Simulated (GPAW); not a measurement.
# Near-edge structure at the K K edge of KCaF3 (Pm-3m), part 3 of 3

Aim: the near-edge shape at the K K edge of KCaF3 (Pm-3m), and what the core hole does to it.

GPAW 26.7.0; X-ray absorption from dipole matrix elements to empty bands, plane-wave PAW LDA.

So far. Step 5 (Spectrum with FCH, K atom 2): The hole costs E(hole) − E(ground) = 3608.64 eV, and the lowest empty level of the hole cell on the spectrum's mesh lies at 4.02 eV, which puts the zero at 3612.66 eV. One term is added: -19.73 eV, since the hole is spin-paired here and a spin-polarised one costs that much less in the free atom (computed apart). The photon energy is then 3592.93 eV. The tabulated edge of the element is 3608.4 eV.

### Step 8. Spectrum with FCH, K atom 2

A smaller cell brings the holes closer; here they are 4.5 Å apart.

Changed against the first core-hole run: supercell atoms from 10 to 5.

xas.py

```python
import numpy as np
from ase import Atoms
from ase.parallel import parprint, paropen
from gpaw import GPAW, PW, FermiDirac, Mixer, MixerDif, setup_paths
from gpaw.test import gen
setup_paths.insert(0, '.')
gen('K', name='fch1s', xcname='LDA', corehole=(1, 0, 1), write_xml=True)
from gpaw.mpi import world
world.barrier()

atoms = Atoms('CaKF3',
    cell=[[4.481726, 0, 0],
     [0, 4.481726, 0],
     [0, 0, 4.481726]],
    scaled_positions=[[0, 0, 0],
     [0.5, 0.5, 0.5],
     [0.5, 0, 0],
     [0, 0, 0.5],
     [0, 0.5, 0]],
    pbc=True)
atoms.calc = calc = GPAW(legacy_gpaw=True, mode=PW(500, force_complex_dtype=True), xc='LDA', setups={1: 'fch1s'},
    kpts={'size': (4, 4, 4), 'gamma': True}, occupations=FermiDirac(0.02),
    charge=0, mixer=Mixer(0.1, 5, 50), maxiter=150,
    convergence={'density': 0.0001, 'eigenstates': 1e-6}, txt='scf.txt')
energy = atoms.get_potential_energy() + calc.get_reference_energy()
ef = calc.get_fermi_level()
out = dict(energy=energy, fermi=ef, forces=atoms.get_forces().tolist())
parprint(f'all-electron energy {energy:.4f} eV, Fermi level {ef:.4f} eV')
ev = np.array([[calc.get_eigenvalues(k, s) for k in range(len(calc.get_ibz_k_points()))] for s in range(calc.get_number_of_spins())])
out['homo'], out['lumo'], out['counts'] = ev[ev < ef].max(), ev[ev > ef].min(), sorted(set((ev < ef).sum((0, 2)).tolist()))
out['filled'] = (ev[:, 0] < ef).sum(1).tolist()

from ase.units import Ha
from gpaw.xas import dipole_matrix_elements
nb = int(calc.get_number_of_electrons() / 2) + 57
top, nb = nb, nb + 8 + nb // 12
nscf = calc.fixed_density(kpts={'size': (5, 5, 5), 'gamma': True}, nbands=nb,
    convergence={'bands': top, 'eigenstates': 5e-3}, maxiter=60, txt='nscf.txt')
cell = atoms.cell.array
ops = [cell.T @ U.T @ np.linalg.inv(cell.T) for U in nscf.wfs.kd.symmetry.op_scc]
filled = [20]  # bands filled in the ground state, by spin
E = np.arange(-6, 34, 0.1)
fwhm = np.interp(E, [4, 25], [0.9, 3.5])
Y, X, zero, highest = 0, 0, 1e9, 1e9
for spin in range(nscf.get_number_of_spins()):
    wfs = nscf.wfs
    mine = wfs.bd.get_slice()  # this rank's bands
    A = dipole_matrix_elements(wfs.setups[1])
    eps = np.zeros((wfs.kd.nibzkpts, nb))
    d = np.zeros((3, A.shape[1], wfs.kd.nibzkpts, nb), complex)
    for kpt in wfs.kpt_u:
        if kpt.s == spin and 1 in kpt.P_ani:
            eps[kpt.k, mine] = kpt.eps_n * Ha
            d[:, :, kpt.k, mine] = (kpt.weight * wfs.nspins / 2) ** 0.5 * np.inner(A, kpt.P_ani[1])
    world.sum(eps)
    world.sum(d)
    T = np.einsum('amkn,bmkn->abkn', d, d.conj()).real
    T = sum(np.einsum('ai,ijkn,bj->abkn', R, T, R) for R in ops) / len(ops)
    empty = np.ones_like(eps, bool) & (np.arange(nb) >= filled[spin])
    zero, highest = min(zero, eps[empty].min()), min(highest, eps[:, top - 1].min())
    lines = [(eps, T, empty)] if spin == 0 else lines + [(eps, T, empty)]
for eps, T, empty in lines:
    f = np.einsum('aakn->akn', T).reshape(3, -1)
    x = eps.ravel() - zero
    w = np.interp(x, E, fwhm) / 2.35482
    g = np.exp(-0.5 * ((E[:, None] - x) / w) ** 2) / (w * (2 * np.pi) ** 0.5)
    Y = Y + (f * empty.ravel()) @ g.T
    X = X + (f * ~empty.ravel()) @ g.T
out.update(E=E.round(2).tolist(), xas=Y.tolist(), xes=X.tolist(), zero=zero, valid=highest - zero, nk=len(eps), nb=nb)
for i in range(0, len(E), 10):
    parprint(f'{E[i]:7.2f}', *(f'{v:10.3e}' for v in Y[:, i]))
import json
with paropen('out.json', 'w') as f:
    json.dump(out, f)
```

Run with:

```
> OMP_NUM_THREADS=1 mpirun -n 4 gpaw python xas.py
```

Numbers of over 12 decimals in the logs are rounded to 6 here.

Output:

```text
Input parameters:
  convergence: {density: 0.0001,
                eigenstates: 1e-06}
  kpts: {gamma: True,
         size: (4, 4, 4)}
  maxiter: 150
  mixer: {backend: pulay,
          beta: 0.1,
          method: separate,
          nmaxold: 5,
          weight: 50}
  mode: {ecut: 500.0,
         force_complex_dtype: True,
         name: pw}
  occupations: {fixmagmom: False,
                name: fermi-dirac,
[...]
*p    :    -0.291340
*d    :     0.000000
--------------------------------

Diagonalizing with gridspacing h=0.050

state   all-electron     PAW
-------------------------------
3s:      -1.923222    -1.923900
3p:      -1.291340    -1.292876
*d:                   -0.316348
*f:                   -0.033378
-------------------------------
all-electron energy -39323.3196 eV, Fermi level 0.4841 eV
[...]
32.00  9.112e-07  9.112e-07  9.112e-07
  33.00  7.623e-07  7.623e-07  7.623e-07
[key lines of the parts left out:]
Converged after 19 iterations.
Dipole moment: (0.000000, -0.000000, 0.000000) |e|*Ang
Free energy:    -38.549448
Fermi level: 0.48409
```

Run time: 8.5 s. Hardware: 4 MPI ranks of AMD EPYC 9R14 (Zen 4), shared host; peak memory 0.2 GiB.

These settings depart from the first run's and aren't meant as converged.

Against the first run the r.m.s. difference is 42 %. Another feature, at 8.1 eV (2.75), becomes the highest below 24 eV; the one at 4.2 eV (3.63) is now at 4.9 eV (2.59).

| E (eV) | first run | this run |
| --- | --- | --- |
| -2.0 | 0.00 | 0.00 |
| -0.5 | 0.00 | 0.00 |
| 1.0 | 0.12 | 0.08 |
| 2.5 | 0.34 | 0.38 |
| 4.0 | 3.41 | 1.08 |
| 5.5 | 0.51 | 1.98 |
| 7.0 | 1.35 | 1.53 |
| 8.5 | 2.12 | 2.46 |
| 10.0 | 0.99 | 0.53 |
| 11.5 | 0.36 | 0.53 |
| 13.0 | 0.40 | 0.64 |
| 14.5 | 0.52 | 0.72 |
| 16.0 | 0.83 | 0.97 |
| 17.5 | 1.15 | 1.13 |
| 19.0 | 1.14 | 0.99 |
| 20.5 | 0.96 | 0.74 |
| 22.0 | 0.83 | 0.81 |
| 23.5 | 1.01 | 1.19 |
| 25.0 | 1.42 | 1.55 |
| 26.5 | 1.75 | 1.70 |
| 28.0 | 1.54 | 1.54 |
| 29.5 | 1.12 | 1.38 |
| 31.0 | 0.89 | 1.16 |

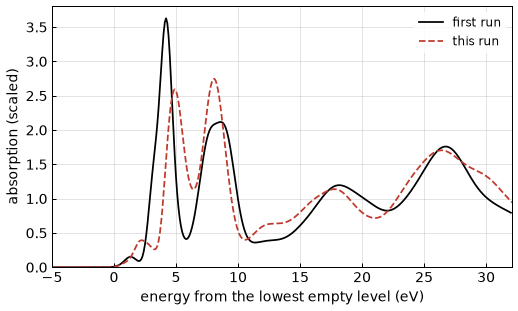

This run beside the first core-hole run.

### Step 9. With and without the hole

Both curves are counted from their own zero, so only the shift of weight within the empty states shows.

| E (eV) | no hole | FCH |
| --- | --- | --- |
| -2.0 | 0.00 | 0.00 |
| -1.0 | 0.00 | 0.00 |
| 0.0 | 0.01 | 0.01 |
| 1.0 | 0.10 | 0.12 |
| 2.0 | 0.31 | 0.09 |
| 3.0 | 1.02 | 1.21 |
| 4.0 | 1.77 | 3.41 |
| 5.0 | 0.29 | 1.31 |
| 6.0 | 0.61 | 0.44 |
| 7.0 | 1.64 | 1.35 |
| 8.0 | 2.42 | 2.07 |
| 9.0 | 2.75 | 2.04 |
| 10.0 | 1.37 | 0.99 |
| 11.0 | 0.61 | 0.38 |
| 12.0 | 0.46 | 0.38 |
| 13.0 | 0.53 | 0.40 |
| 14.0 | 0.63 | 0.45 |
| 15.0 | 0.71 | 0.61 |
| 16.0 | 0.92 | 0.83 |
| 17.0 | 1.11 | 1.06 |
| 18.0 | 1.15 | 1.19 |
| 19.0 | 1.06 | 1.14 |
| 20.0 | 0.94 | 1.02 |
| 21.0 | 0.80 | 0.90 |
| 22.0 | 0.72 | 0.83 |
| 23.0 | 0.80 | 0.91 |
| 24.0 | 1.02 | 1.13 |
| 25.0 | 1.33 | 1.42 |
| 26.0 | 1.67 | 1.68 |
| 27.0 | 1.87 | 1.75 |
| 28.0 | 1.82 | 1.54 |
| 29.0 | 1.64 | 1.24 |
| 30.0 | 1.47 | 1.02 |
| 31.0 | 1.34 | 0.89 |

With each curve scaled to its own mean, the area from −2 to 6 eV with the hole is 6.3 against 3.7, and the centre of weight from −1 to 20 eV moves by -0.6 eV: the hole pulls the absorber's empty states down.

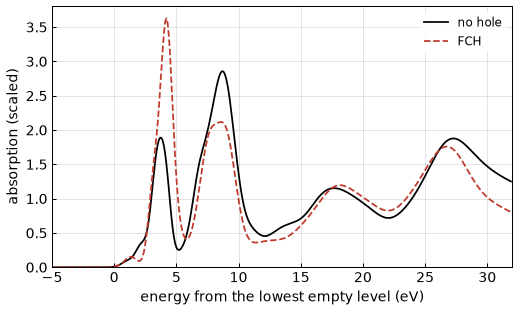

The K K edge with and without the core hole, each from its own zero; the highest intensity below 24 eV lies at 4.2 eV with the hole.

### Step 10. Outcome

```json
{
  "absorber and edge": "K K, atom 2 of the ground-state input (counted from 1)",
  "surroundings": "12 F at 3.17 Å (cuboctahedral, site symmetry m-3m)",
  "highest intensity below 24 eV": "4.2 eV above the zero, height 3.63",
  "photon energy of the zero, with the added terms": "3592.9 eV (raw 3612.7 eV; LDA puts this hole about 11 eV below PBE, itself good to a few eV)"
}
```

The K K edge of atom 2, with 12 F at 3.17 Å (cuboctahedral, site symmetry m-3m), has its highest intensity of the first 24 eV at 4.2 eV above the zero, near 3597 eV in photon energy (LDA puts this hole about 11 eV below PBE, itself good to a few eV), 3.6 times the mean level of the first 20 eV (Gaussian full width 0.9 eV up to 4 eV, rising linearly to 3.5 eV at 25 eV). With each curve scaled to its own mean, the area from −2 to 6 eV with the hole is 6.3 against 3.7, and the centre of weight from −1 to 20 eV moves by -0.6 eV: the hole pulls the absorber's empty states down. The neutral-cell energy lies +0.9 eV from the charged-cell zero, a gap made of the charged-cell error and of where the added electron settles. A cell with holes 4.5 Å apart changes the curve by 42 % r.m.s. (36 % after the best shift). The holes are only 6.3 Å apart, so the shape is probably not converged with cell size; no larger cell was run here. The mesh is coarse (0.28 Å⁻¹ between points), so small maxima may be mesh ripples. Lifetime broadening is put in by hand, and intensities beyond about 20 eV depend on it and on the partial waves. The structure is a computed Materials Project entry and may be a hypothetical form.

[Banner, clock and machine lines of the logs are left out without a mark of their own.]

[Logs are printed without paths, hosts, clocks, repeated set-up lines and the standing remarks that a program may print on its own settings, such as how far it seeks lower states.]

[Hosts, paths, dates, database ids (printed as entryN), source tags and the programs' standing remarks are cut or masked in the printed files.]

[Lists of maxima count a maximum above −3 eV only where it reaches 4 % of the highest in the window and stands out from its surroundings by 2 % of it (1.5 % where it reaches 55 %); shoulders and weaker maxima are passed over, and of the rest the first, up to two pre-edge ones and the few strongest are named.]
